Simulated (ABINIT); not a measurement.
Dielectric calculation, with input and output: C (part 1 of 3)

The run: dielectric calculation of C (4 atoms in the cell). Method and program: Kohn-Sham DFT of a periodic cell, LDA, PseudoDojo NC SR LDA v0.4.1 standard, no spin polarisation (ABINIT 10.8.3).

The structure derives from an entry of the Crystallography Open Database.

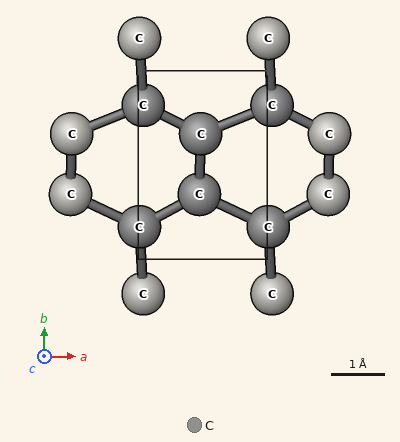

**Figure 1.** The structure as given in the input (ball-and-stick view of the cell of the calculation, along the c axis; neighbours outside the cell are drawn fainter). An atom can appear more than once, as a periodic image.

**Input**
```
# Datasets
ndtset 3

# Pseudopotentials
pp_dirpath "./"
pseudos "C.upf"

# Structure
acell 2.456 3.9665139606 3.9665139606 Angstrom
rprim
    -1.0000000000     0.0000000000     0.0000000000
     0.0000000000     0.5362391312     0.8440661077
     0.0000000000     0.5362391312    -0.8440661077
ntypat 1
znucl 6
natom 4
typat 1 1 1 1
chkprim 0
chksymtnons 0
tolsym 1.0e-6
xred
   0.4824383800   0.6658213100   0.6662019500
   0.0077362700   0.1724200700   0.1828350300
   0.4728288000   0.3445730600   0.3400964700
   0.0369965400   0.8171855700   0.8108665500

# Plane-wave basis
ecut 31.0

# k points
ngkpt 8 4 4
nshiftk 1
shiftk 0.0 0.0 0.0

# Exchange and correlation
ixc 7

# Bands and occupations
nband 8
occopt 1

# SCF cycle
nstep 80
diemac 6.0

# Output
prteig 0
prtebands 0
prtwf 0
prtden 0
prtpot 0

# Dataset 1: ground state
kptopt1 1
tolvrs1 1.0e-15
prtwf1 1

# Dataset 2: derivatives of the wave functions by k
iscf2 -3
rfelfd2 2
rfdir2 1 1 1
getwfk2 1
kptopt2 2
nqpt2 1
qpt2 0.0 0.0 0.0
tolwfr2 1.0e-18
prtwf2 1

# Dataset 3: response at q = 0 to electric field
rfelfd3 3
rfdir3 1 1 1
getwfk3 1
getddk3 2
kptopt3 2
nqpt3 1
qpt3 0.0 0.0 0.0
tolvrs3 1.0e-8
```

**File mrgddb.in**
```
merged_DDB
C
2
runo_DS1_DDB
runo_DS3_DDB
```

**File anaddb.abi**
```
ddb_filepath "merged_DDB"
output_file "anaddb.abo"
outdata_prefix "ana"
asr 2
chneut 1
dipdip 1
dieflag 2
enunit 0
```

Launch command:
```bash
abinit run.abi > log 2>&1
mrgddb < mrgddb.in > mrgddb.log 2>&1
anaddb anaddb.abi > anaddb.log 2>&1
```

**What the program printed**
```
.Version 10.8.3 of ABINIT
 DATASET    1 : space group P1 (#  1); Bravais aP (primitive triclinic)
================================================================================
 Values of the parameters that define the memory need for DATASET  1.
     intxc =       0    ionmov =       0      iscf =       7    lmnmax =       4
     lnmax =       4     mgfft =      40  mpssoang =       2    mqgrid =    3001
     natom =       4  nloc_mem =       1    nspden =       1   nspinor =       1
    nsppol =       1      nsym =       1    n1xccc =    2501    ntypat =       1
    occopt =       1   xclevel =       1
       mpw =        1976          nfft =       38400          nkpt =          68
================================================================================
================================================================================

 DATASET    2 : space group P1 (#  1); Bravais aP (primitive triclinic)
================================================================================
 Values of the parameters that define the memory need for DATASET  2 (RF).
     intxc =       0      iscf =      -3    lmnmax =       4     lnmax =       4
     mgfft =      40  mpssoang =       2    mqgrid =    3001     natom =       4
  nloc_mem =       1    nspden =       1   nspinor =       1    nsppol =       1
      nsym =       1    n1xccc =    2501    ntypat =       1    occopt =       1
   xclevel =       1
      nfft =       38400          nkpt =          68
================================================================================
================================================================================

 DATASET    3 : space group P1 (#  1); Bravais aP (primitive triclinic)
================================================================================
 Values of the parameters that define the memory need for DATASET  3 (RF).
     intxc =       0      iscf =       7    lmnmax =       4     lnmax =       4
     mgfft =      40  mpssoang =       2    mqgrid =    3001     natom =       4
  nloc_mem =       1    nspden =       1   nspinor =       1    nsppol =       1
      nsym =       1    n1xccc =    2501    ntypat =       1    occopt =       1
   xclevel =       1
      nfft =       38400          nkpt =          68
================================================================================
================================================================================

--------------------------------------------------------------------------------
------------- Echo of variables that govern the present computation ------------
--------------------------------------------------------------------------------
 -outvars: echo values of preprocessed input variables --------
            acell      4.6411673652E+00  7.4956250601E+00  7.4956250601E+00 Bohr
              amu      1.20110000E+01
          chkprim           0
      chksymtnons           0
           diemac      6.00000000E+00
             ecut      3.10000000E+01 Hartree
           getddk1          0
           getddk2          0
           getddk3          2
           getwfk1          0
           getwfk2          1
           getwfk3          1
             iscf1          7
             iscf2         -3
             iscf3          7
                       outvar_i_n : Printing only first  50 k-points.
              ixc           7
           jdtset        1    2    3
                       outvar_i_n : Printing only first  50 k-points.
           kptopt1          1
           kptopt2          2
           kptopt3          2
         kptrlatt        8    0    0      0    4    0      0    0    4
          kptrlen      2.99825002E+01
            natom           4
            nband           8
           ndtset           3
            ngfft          24      40      40
             nkpt          68
             nqpt1          0
             nqpt2          1
             nqpt3          1
            nstep          80
             nsym           1
           ntypat           1
        optdriver1          0
        optdriver2          1
        optdriver3          1
           prtden           0
        prtebands           0
           prteig           0
            prtwf1          1
            prtwf2          1
            prtwf3          0
           rfelfd1          0
           rfelfd2          2
           rfelfd3          3
            rprim     -1.0000000000E+00  0.0000000000E+00  0.0000000000E+00
                       0.0000000000E+00  5.3623913120E-01  8.4406610770E-01
                       0.0000000000E+00  5.3623913120E-01 -8.4406610770E-01
          spgroup           1
           tolsym      1.00000000E-06
           tolvrs1     1.00000000E-15
           tolvrs2     0.00000000E+00
           tolvrs3     1.00000000E-08
           tolwfr1     0.00000000E+00
           tolwfr2     1.00000000E-18
           tolwfr3     0.00000000E+00
            typat      1  1  1  1
                       outvars : Printing only first  50 k-points.
           xangst     -1.1848686613E+00  2.8332134742E+00 -1.2743827199E-03
                      -1.9000279120E-02  7.5562759774E-01 -3.4869286079E-02
                      -1.1612675328E+00  1.4562920904E+00  1.4987623319E-02
                      -9.0863502240E-02  3.4628668594E+00  2.1156078959E-02
            xcart     -2.2390772650E+00  5.3539975224E+00 -2.4082343203E-03
                      -3.5905323853E-02  1.4279292129E+00 -6.5893400894E-02
                      -2.1944775959E+00  2.7519932102E+00  2.8322503352E-02
                      -1.7170713407E-01  6.5438699748E+00  3.9979195131E-02
             xred      4.8243838000E-01  6.6582131000E-01  6.6620195000E-01
                       7.7362700000E-03  1.7242007000E-01  1.8283503000E-01
                       4.7282880000E-01  3.4457306000E-01  3.4009647000E-01
                       3.6996540000E-02  8.1718557000E-01  8.1086655000E-01
            znucl        6.00000

================================================================================

 chkinp: Checking input parameters for consistency, jdtset=   1.

 chkinp: Checking input parameters for consistency, jdtset=   2.

 chkinp: Checking input parameters for consistency, jdtset=   3.

================================================================================
== DATASET  1 ==================================================================

--- !DatasetInfo
iteration_state: {dtset: 1, }
dimensions: {natom: 4, nkpt: 68, mband: 8, nsppol: 1, nspinor: 1, nspden: 1, mpw: 1976, }
cutoff_energies: {ecut:  31.0, pawecutdg:  -1.0, }
electrons: {nelect:   1.60000000E+01, charge:   0.00000000E+00, occopt:   1.00000000E+00, tsmear:   1.00000000E-02, }
meta: {optdriver: 0, ionmov: 0, optcell: 0, iscf: 7, paral_kgb: 0, }
...

 Exchange-correlation functional for the present dataset will be:
  LDA: Perdew-Wang 92 LSD fit to Ceperley-Alder data - ixc=7
  J.P.Perdew and Y.Wang, PRB 45, 13244 (1992)

 Real(R)+Recip(G) space primitive vectors, cartesian coordinates (Bohr,Bohr^-1):
 R(1)= -4.6411674  0.0000000  0.0000000  G(1)= -0.2154630  0.0000000  0.0000000
 R(2)=  0.0000000  4.0194475  6.3268031  G(2)=  0.0000000  0.1243952  0.0790289
 R(3)=  0.0000000  4.0194475 -6.3268031  G(3)=  0.0000000  0.1243952 -0.0790289
 Unit cell volume ucvol=  2.3605212E+02 bohr^3
 Angles (23,13,12)=  1.15144029E+02  9.00000000E+01  9.00000000E+01 degrees

 getcut: wavevector=  0.0000  0.0000  0.0000  ngfft=  24  40  40
         ecut(hartree)=     31.000   => boxcut(ratio)=   2.06318

--- Pseudopotential description ------------------------------------------------
- pspini: atom type   1  psp file is ./C.upf
   6.00000   4.00000  180309                  znucl, zion, pspdat
12 -1012 1 -1 1234                            pspcod,pspxc,lmax,lloc,mmax
     nproj     2     2

   2.78465922E+02                                ecore*ucvol(ha*bohr**3)
--------------------------------------------------------------------------------

================================================================================

--- !BeginCycle
iteration_state: {dtset: 1, }
solver: {iscf: 7, nstep: 80, nline: 4, wfoptalg: 0, }
tolerances: {tolvrs: 1.00E-15, }
...

     iter   Etot(hartree)      deltaE(h)  residm     vres2
 ETOT  1  -23.974603803429    -2.397E+01 1.073E-01 3.674E+02
 ETOT  2  -24.073101355372    -9.850E-02 4.431E-03 2.459E+01
 ETOT  3  -24.076587308427    -3.486E-03 1.039E-03 1.026E+01
 ETOT  4  -24.079009032179    -2.422E-03 9.994E-04 2.422E-01
 ETOT  5  -24.079101742523    -9.271E-05 1.331E-04 1.023E-02
 ETOT  6  -24.079121574761    -1.983E-05 1.308E-04 2.192E-03
 ETOT  7  -24.079129664238    -8.089E-06 3.081E-05 6.707E-05
 ETOT  8  -24.079132539494    -2.875E-06 1.592E-05 6.168E-05
 ETOT  9  -24.079133952599    -1.413E-06 7.722E-06 3.479E-06
 ETOT 10  -24.079134622824    -6.702E-07 3.835E-06 2.993E-06
 ETOT 11  -24.079134954026    -3.312E-07 1.970E-06 8.803E-07
 ETOT 12  -24.079135116812    -1.628E-07 1.092E-06 2.364E-06
 ETOT 13  -24.079135198414    -8.160E-08 5.040E-07 1.785E-06
 ETOT 14  -24.079135236516    -3.810E-08 3.116E-07 6.620E-06
 ETOT 15  -24.079135257602    -2.109E-08 1.303E-07 4.762E-06
 ETOT 16  -24.079135266931    -9.329E-09 8.419E-08 5.722E-06
 ETOT 17  -24.079135271733    -4.802E-09 3.380E-08 6.451E-06
 ETOT 18  -24.079135273584    -1.851E-09 2.358E-08 7.599E-06
 ETOT 19  -24.079135275396    -1.812E-09 8.963E-09 6.334E-06
 ETOT 20  -24.079135276564    -1.168E-09 5.624E-09 4.783E-06
 ETOT 21  -24.079135277404    -8.406E-10 2.453E-09 3.527E-06
 ETOT 22  -24.079135278198    -7.934E-10 9.883E-10 1.977E-06
 ETOT 23  -24.079135278476    -2.787E-10 7.159E-10 1.523E-06
 ETOT 24  -24.079135278710    -2.331E-10 2.338E-10 1.080E-06
 ETOT 25  -24.079135278960    -2.504E-10 2.645E-10 4.082E-07
 ETOT 26  -24.079135279117    -1.568E-10 1.863E-10 1.831E-08
 ETOT 27  -24.079135279129    -1.269E-11 6.804E-11 7.193E-09
 ETOT 28  -24.079135279135    -5.578E-12 4.863E-11 3.307E-09
 ETOT 29  -24.079135279138    -3.116E-12 1.694E-11 3.119E-11
 ETOT 30  -24.079135279139    -9.415E-13 1.370E-11 3.142E-12
 ETOT 31  -24.079135279140    -5.080E-13 5.011E-12 1.252E-12
 ETOT 32  -24.079135279140    -4.299E-13 4.062E-12 2.892E-12
 ETOT 33  -24.079135279140     2.842E-14 1.474E-12 3.583E-12
 ETOT 34  -24.079135279140    -6.040E-14 1.275E-12 3.213E-11
 ETOT 35  -24.079135279140    -2.913E-13 3.957E-13 2.950E-12
 ETOT 36  -24.079135279140     1.066E-13 3.624E-13 2.240E-12
 ETOT 37  -24.079135279140    -7.105E-14 1.153E-13 2.450E-12
 ETOT 38  -24.079135279140     1.883E-13 8.740E-14 1.551E-12
 ETOT 39  -24.079135279140    -3.197E-13 3.494E-14 2.326E-13
 ETOT 40  -24.079135279140     6.040E-14 2.833E-14 6.562E-14
 ETOT 41  -24.079135279140     1.741E-13 1.015E-14 2.299E-14
 ETOT 42  -24.079135279140    -2.842E-14 8.381E-15 4.346E-14
 ETOT 43  -24.079135279140    -1.208E-13 2.887E-15 1.025E-14
 ETOT 44  -24.079135279140    -1.563E-13 2.351E-15 1.372E-16

 At SCF step   44       vres2   =  1.37E-16 < tolvrs=  1.00E-15 =>converged.

 Cartesian components of stress tensor (hartree/bohr^3)
  sigma(1 1)= -4.46328886E-04  sigma(3 2)= -4.28287705E-05
  sigma(2 2)= -1.35087286E-04  sigma(3 1)= -3.30181144E-06
  sigma(3 3)=  1.56409177E-04  sigma(2 1)= -1.98612148E-04

--- !ResultsGS
iteration_state: {dtset: 1, }
comment   : Summary of ground state results
lattice_vectors:
- [ -4.6411674,   0.0000000,   0.0000000, ]
- [  0.0000000,   4.0194475,   6.3268031, ]
- [  0.0000000,   4.0194475,  -6.3268031, ]
lattice_lengths: [   4.64117,    7.49563,    7.49563, ]
lattice_angles: [115.144,  90.000,  90.000, ] # degrees, (23, 13, 12)
lattice_volume:   2.3605212E+02
convergence: {deltae: -1.563E-13, res2:  1.372E-16, residm:  2.351E-15, diffor: null, }
etotal    :  -2.40791353E+01
entropy   :   0.00000000E+00
fermie    :   1.65860859E-01
cartesian_stress_tensor: # hartree/bohr^3
- [ -4.46328886E-04,  -1.98612148E-04,  -3.30181144E-06, ]
- [ -1.98612148E-04,  -1.35087286E-04,  -4.28287705E-05, ]
- [ -3.30181144E-06,  -4.28287705E-05,   1.56409177E-04, ]
pressure_GPa:   4.1680E+00
xred      :
- [  4.8244E-01,   6.6582E-01,   6.6620E-01,  C]
- [  7.7363E-03,   1.7242E-01,   1.8284E-01,  C]
- [  4.7283E-01,   3.4457E-01,   3.4010E-01,  C]
- [  3.6997E-02,   8.1719E-01,   8.1087E-01,  C]
cartesian_forces: # hartree/bohr
- [ -1.51292796E-01,  -3.66807815E-02,   5.86685782E-03, ]
- [  6.43926467E-02,  -6.88508395E-02,   1.60491256E-02, ]
- [ -8.04744901E-02,  -4.18542228E-02,  -1.12260996E-02, ]
- [  1.67374639E-01,   1.47385844E-01,  -1.06898838E-02, ]
force_length_stats: {min:   9.13999171E-02, max:   2.23273667E-01, mean:   1.41521624E-01, }
...

 Integrated electronic density in atomic spheres:
 ------------------------------------------------
 Atom  Sphere_radius  Integrated_density
    1        2.00000          5.06574053
    2        2.00000          4.63633277
    3        2.00000          4.91746548
    4        2.00000          4.78467646
================================================================================

 ----iterations are completed or convergence reached----

 Mean square residual over all n,k,spin=   44.116E-19; max=  23.512E-16
 reduced coordinates (array xred) for    4 atoms
       0.482438380000      0.665821310000      0.666201950000
       0.007736270000      0.172420070000      0.182835030000
       0.472828800000      0.344573060000      0.340096470000
       0.036996540000      0.817185570000      0.810866550000
 rms dE/dt=  4.3999E-01; max dE/dt=  7.7681E-01; dE/dt below (all hartree)
    1      -0.702175191540      0.110318026389      0.184554928048
    2       0.298857045851      0.175202681606      0.378281989015
    3      -0.373495581677      0.239256177415      0.097205528281
    4       0.776813709918     -0.524776860922     -0.660042446908

 cartesian coordinates (angstrom) at end:
    1     -1.18486866128000     2.83321347418626    -0.00127438271995
    2     -0.01900027912000     0.75562759774434    -0.03486928607856
    3     -1.16126753280000     1.45629209039546     0.01498762331938
    4     -0.09086350224000     3.46286685944321     0.02115607895912
```

The ABINIT run behind this (4 atoms in its input) took 6 min of wall time on one thread of AMD EPYC 9R45 (Zen 5). The host was shared, so the time is rough.
